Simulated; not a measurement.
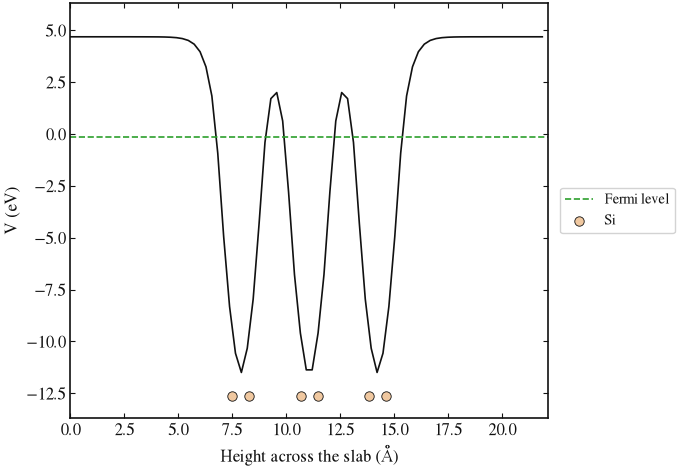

Plane-averaged electrostatic potential energy of an electron across the slab; circles at the bottom mark the heights of the atoms.

The material is a (001) slab cut from Si (P6_3/mmc), 6 atoms in the cell.

DFT r2SCAN, scalar-relativistic, plane waves, PAW, no spin polarisation, 9×9×1 k mesh, 500 eV cutoff, Gaussian smearing of 0.05 eV.

Question: Read off the work function of each face.

Answer: The work function is 4.83 eV, the same on both faces. The two vacuum levels agree, so the slab has no net dipole along its normal.

Question: How thick are slab and vacuum?

Answer: The outermost atoms are 7.1 Å apart, which leaves 15.0 Å of vacuum in a cell 22.1 Å high.

The atoms aren't at rest in this cell (largest force 0.7 eV/Å), so the relaxed material can differ.

Cost: the r2SCAN single point behind this (6 atoms in its input) took 17 s (wall time) on one thread of Intel Xeon at 2.7 GHz, with a peak memory of 0.98 GiB. The host was shared, and the program was a development build.
